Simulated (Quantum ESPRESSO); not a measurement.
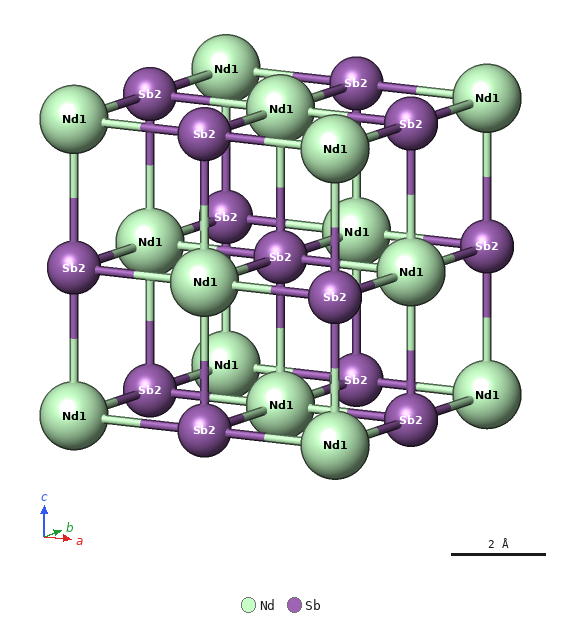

Fig. 1: The structure (ball-and-stick view of the cell 4 times as large as that of the calculation, set on its symmetry axes, seen at an oblique angle; atoms are numbered from 1 in the order of the input). Near neighbours in the crystal (not all of them lie inside the picture): Nd has 6 Sb at 3.23 Å; Sb has 6 Nd at 3.23 Å.

# Single-point calculation, with input and output: NdSb (part 1 of 2)

NdSb (Fm-3m, 2 atoms in the cell), computed with Kohn-Sham DFT of a periodic cell, rev-vdW-DF2, SSSP 1.3 efficiency PBE, spin-polarised (Quantum ESPRESSO 7.5).

The structure derives from an entry of the Crystallography Open Database. The volume is scaled by 1.06.

### Input file
```
&CONTROL
  calculation = 'scf'
  prefix = 'pwscf'
  outdir = './tmp'
  pseudo_dir = './pseudo'
  tprnfor = .true.
  tstress = .true.
  disk_io = 'nowf'
/
&SYSTEM
  ibrav = 0
  nat = 2
  ntyp = 2
  ecutwfc = 55
  ecutrho = 440
  nbnd = 25
  input_dft = 'vdw-df2-b86r'
  occupations = 'smearing'
  smearing = 'fd'
  degauss = 0.00367493
  nspin = 2
  starting_magnetization(1) = 0.2143
  starting_magnetization(2) = 0
/
&ELECTRONS
  conv_thr = 4d-10
  electron_maxstep = 120
  mixing_beta = 0.3
/
ATOMIC_SPECIES
Nd   144.2420 Nd.paw.z_14.atompaw.wentzcovitch.v1.2.upf
Sb   121.7600 sb_pbe_v1.4.uspp.F.UPF
CELL_PARAMETERS angstrom
   0.0000000000    3.2311530343    3.2311530343
   3.2311530343    0.0000000000    3.2311530343
   3.2311530343    3.2311530343    0.0000000000
ATOMIC_POSITIONS crystal
Nd     0.0000000000    0.0000000000    0.0000000000
Sb     0.5000000000    0.5000000000    0.5000000000
K_POINTS automatic
4 4 4 0 0 0
```

Run on 1 thread of Arm Neoverse V1, 24 GiB of memory available, shared host.

Launch command:
```bash
OMP_NUM_THREADS=1 pw.x -in pw.in > pw.out
```

### What the program printed
```
This program is part of the open-source Quantum ESPRESSO suite
     for quantum simulation of materials; please cite
         "P. Giannozzi et al., J. Phys.:Condens. Matter 21 395502 (2009);
         "P. Giannozzi et al., J. Phys.:Condens. Matter 29 465901 (2017);
         "P. Giannozzi et al., J. Chem. Phys. 152 154105 (2020);
          URL
     in publications or presentations arising from this work. More details at

     file Nd.paw.z_14.atompaw.wentzcovitch.v1.2.upf: wavefunction(s)  6S 0P 5D 0D 0F renormalized

     IMPORTANT: XC functional enforced from input :
     Exchange-correlation= VDW-DF2-B86R
                           (   1   4  26   0   2   0   0)
     Any further DFT definition will be discarded
     Please, verify this is what you really want

     Message from routine setup:
     using ibrav=0 with symmetry is DISCOURAGED, use correct ibrav instead

     G-vector sticks info
     --------------------
     sticks:   dense  smooth     PW     G-vecs:    dense   smooth      PW
     Sum        2245    1135    313                70913    25101    3839

     Using Slab Decomposition

     bravais-lattice index     =            0
     lattice parameter (alat)  =       8.6352  a.u.
     unit-cell volume          =     455.3016 (a.u.)^3
     number of atoms/cell      =            2
     number of atomic types    =            2
     number of electrons       =        29.00
     number of Kohn-Sham states=           25
     kinetic-energy cutoff     =      55.0000  Ry
     charge density cutoff     =     440.0000  Ry
     scf convergence threshold =      4.0E-10
     mixing beta               =       0.3000
     number of iterations used =            8  plain     mixing
     Exchange-correlation= VDW-DF2-B86R
                           (   1   4  26   0   2   0   0)

     celldm(1)=   8.635180  celldm(2)=   0.000000  celldm(3)=   0.000000
     celldm(4)=   0.000000  celldm(5)=   0.000000  celldm(6)=   0.000000

     crystal axes: (cart. coord. in units of alat)
               a(1) = (   0.000000   0.707107   0.707107 )
               a(2) = (   0.707107   0.000000   0.707107 )
               a(3) = (   0.707107   0.707107   0.000000 )

     reciprocal axes: (cart. coord. in units 2 pi/alat)
               b(1) = ( -0.707107  0.707107  0.707107 )
               b(2) = (  0.707107 -0.707107  0.707107 )
               b(3) = (  0.707107  0.707107 -0.707107 )

     PseudoPot. # 1 for Nd read from file:
     Nd.paw.z_14.atompaw.wentzcovitch.v1.2.upf
     Pseudo is Projector augmented-wave + core cor, Zval = 14.0
     Generated using ATOMPAW code
     Shape of augmentation charge: BESSEL
     Using radial grid of 1105 points,  8 beta functions with:
                l(1) =   0
                l(2) =   0
                l(3) =   1
                l(4) =   1
                l(5) =   2
                l(6) =   2
                l(7) =   3
                l(8) =   3
     Q(r) pseudized with 0 coefficients

     PseudoPot. # 2 for Sb read from file:
     sb_pbe_v1.4.uspp.F.UPF
     Pseudo is Ultrasoft + core correction, Zval = 15.0
     Generated by new atomic code, or converted to UPF format
     Using radial grid of  891 points,  6 beta functions with:
                l(1) =   0
                l(2) =   0
                l(3) =   1
                l(4) =   1
                l(5) =   2
                l(6) =   2
     Q(r) pseudized with  8 coefficients,  rinner =    1.350   1.350   1.350
                                                       1.350   1.350

     atomic species   valence    mass     pseudopotential
     Nd               14.00   144.24200     Nd( 1.00)
     Sb               15.00   121.76000     Sb( 1.00)

     Starting magnetic structure
     atomic species   magnetization
     Nd              0.214
     Sb              0.000

     48 Sym. Ops., with inversion, found

   Cartesian axes

     site n.     atom                  positions (alat units)
         1        Nd     tau(   1) = (   0.0000000   0.0000000   0.0000000  )
         2        Sb     tau(   2) = (   0.7071068   0.7071068   0.7071068  )

     number of k points=     8  Fermi-Dirac smearing, width (Ry)=  0.0037
                       cart. coord. in units 2pi/alat
        k(    1) = (   0.0000000   0.0000000   0.0000000), wk =   0.0156250
        k(    2) = (   0.1767767   0.1767767  -0.1767767), wk =   0.1250000
        k(    3) = (  -0.3535534  -0.3535534   0.3535534), wk =   0.0625000
        k(    4) = (   0.3535534   0.0000000   0.0000000), wk =   0.0937500
        k(    5) = (  -0.1767767  -0.5303301   0.5303301), wk =   0.3750000
        k(    6) = (   0.0000000  -0.3535534   0.3535534), wk =   0.1875000
        k(    7) = (  -0.7071068   0.0000000   0.0000000), wk =   0.0468750
        k(    8) = (  -0.7071068   0.3535534   0.0000000), wk =   0.0937500

     Dense  grid:    70913 G-vectors     FFT dimensions: (  60,  60,  60)

     Smooth grid:    25101 G-vectors     FFT dimensions: (  45,  45,  45)

     Generating pointlists ...
     new r_m :   0.2917 (alat units)  2.5187 (a.u.) for type    1
     new r_m :   0.2917 (alat units)  2.5187 (a.u.) for type    2

     Initial potential from superposition of free atoms

     starting charge      27.9938, renormalised to      29.0000

     %%%%%%%%%%%%%%%%%%%%%%%%%%%%%%%%%%%%%%%%%%%%%%%%%%%%%%%%%%%%%%%%%%%%%%%%
     %                                                                      %
     % You are using vdW-DF, which was implemented by the Thonhauser group. %
     % Please cite the following two papers that made this development      %
     % possible and the two reviews that describe the various versions:     %
     %                                                                      %
     %   T. Thonhauser et al., PRL 115, 136402 (2015).                      %
     %   T. Thonhauser et al., PRB 76, 125112 (2007).                       %
     %   K. Berland et al., Rep. Prog. Phys. 78, 066501 (2015).             %
     %   D.C. Langreth et al., J. Phys.: Condens. Matter 21, 084203 (2009). %
     %                                                                      %
     % If you are calculating stress with vdW-DF, please also cite:         %
     %                                                                      %
     %   R. Sabatini et al., J. Phys.: Condens. Matter 24, 424209 (2012).   %
     %   C.M. Frostenson et al., Electr. Struct. 4, 014001 (2022).          %
     %                                                                      %
     %%%%%%%%%%%%%%%%%%%%%%%%%%%%%%%%%%%%%%%%%%%%%%%%%%%%%%%%%%%%%%%%%%%%%%%%

     %%%%%%%%%%%%%%%%%%%%%%%%%%%%%%%%%%%%%%%%%%%%%%%%%%%%%%%%%%%%%%%%%%%%%%%%
     %                                                                      %
     %  vdW-DF NEWS:                                                        %
     %                                                                      %
     %  * vdW-DF3 is now available. DOI: 10.1021/acs.jctc.0c00471           %
     %    use with input_dft = 'vdW-DF3-opt1' or 'vdW-DF3-opt2'             %
     %                                                                      %
     %  * Unscreened and range-separated hybrid vdW-DF-cx functionals       %
     %    DOI: 10.1063/1.4986522 and 10.1088/1361-648X/ac2ad2               %
     %    use with input_dft = 'vdW-DF-cx0'    and 'vdW-DF-ahcx'            %
     %  * Unscreened and range-separated hybrid vdW-DF2-b86r functionals    %
     %    DOI: 10.1063/1.4986522 and DOI: 10.1103/PhysRevX.12.041003        %
     %    use with input_dft = 'vdW-DF2-br0' and 'vdW-DF2-ahbr'             %
     %                                                                      %
     %%%%%%%%%%%%%%%%%%%%%%%%%%%%%%%%%%%%%%%%%%%%%%%%%%%%%%%%%%%%%%%%%%%%%%%%

     Starting wfcs are   41 randomized atomic wfcs

     Self-consistent Calculation

     iteration #  1     ecut=    55.00 Ry     beta= 0.30
     Davidson diagonalization with overlap
     ethr =  1.00E-02,  avg # of iterations =  2.6

     total energy              =    -719.24985317 Ry
     estimated scf accuracy    <       1.05164304 Ry

     total magnetization       =     2.66 Bohr mag/cell
     absolute magnetization    =     2.77 Bohr mag/cell

     iteration #  2     ecut=    55.00 Ry     beta= 0.30
     Davidson diagonalization with overlap
     ethr =  3.63E-03,  avg # of iterations =  2.0

     total energy              =    -718.63897035 Ry
     estimated scf accuracy    <      13.40482848 Ry

     total magnetization       =     6.24 Bohr mag/cell
     absolute magnetization    =     6.24 Bohr mag/cell

     iteration #  3     ecut=    55.00 Ry     beta= 0.30
     Davidson diagonalization with overlap
     ethr =  3.63E-03,  avg # of iterations =  2.3

     total energy              =    -719.57085788 Ry
     estimated scf accuracy    <       0.34089866 Ry

     total magnetization       =     2.87 Bohr mag/cell
     absolute magnetization    =     3.03 Bohr mag/cell

     iteration #  4     ecut=    55.00 Ry     beta= 0.30
     Davidson diagonalization with overlap
     ethr =  1.18E-03,  avg # of iterations =  1.0

     total energy              =    -719.58931602 Ry
     estimated scf accuracy    <       0.05618655 Ry

     total magnetization       =     3.07 Bohr mag/cell
     absolute magnetization    =     3.30 Bohr mag/cell

     iteration #  5     ecut=    55.00 Ry     beta= 0.30
     Davidson diagonalization with overlap
     ethr =  1.94E-04,  avg # of iterations =  1.7

     total energy              =    -719.60674439 Ry
     estimated scf accuracy    <       0.07285975 Ry

     total magnetization       =     3.58 Bohr mag/cell
     absolute magnetization    =     3.72 Bohr mag/cell

     iteration #  6     ecut=    55.00 Ry     beta= 0.30
     Davidson diagonalization with overlap
     ethr =  1.94E-04,  avg # of iterations =  1.1

     total energy              =    -719.61154455 Ry
     estimated scf accuracy    <       0.03262373 Ry

     total magnetization       =     3.44 Bohr mag/cell
     absolute magnetization    =     3.62 Bohr mag/cell

     iteration #  7     ecut=    55.00 Ry     beta= 0.30
     Davidson diagonalization with overlap
     ethr =  1.12E-04,  avg # of iterations =  1.0

     total energy              =    -719.62288443 Ry
     estimated scf accuracy    <       0.00332896 Ry

     total magnetization       =     3.11 Bohr mag/cell
     absolute magnetization    =     3.39 Bohr mag/cell

     iteration #  8     ecut=    55.00 Ry     beta= 0.30
     Davidson diagonalization with overlap
     ethr =  1.15E-05,  avg # of iterations =  2.7

     total energy              =    -719.62432386 Ry
     estimated scf accuracy    <       0.00039931 Ry

     total magnetization       =     3.12 Bohr mag/cell
     absolute magnetization    =     3.40 Bohr mag/cell

     iteration #  9     ecut=    55.00 Ry     beta= 0.30
     Davidson diagonalization with overlap
     ethr =  1.38E-06,  avg # of iterations =  4.0

     total energy              =    -719.62406653 Ry
     estimated scf accuracy    <       0.00023672 Ry

     total magnetization       =     3.11 Bohr mag/cell
     absolute magnetization    =     3.38 Bohr mag/cell

     iteration # 10     ecut=    55.00 Ry     beta= 0.30
     Davidson diagonalization with overlap
     ethr =  8.16E-07,  avg # of iterations =  2.7

     total energy              =    -719.62447382 Ry
     estimated scf accuracy    <       0.00012087 Ry
```

Time and hardware: the rev-vdW-DF2 single point behind this (2 atoms in its input) took 4 min on one thread of Arm Neoverse V1. The machine was shared, so the time is rough.
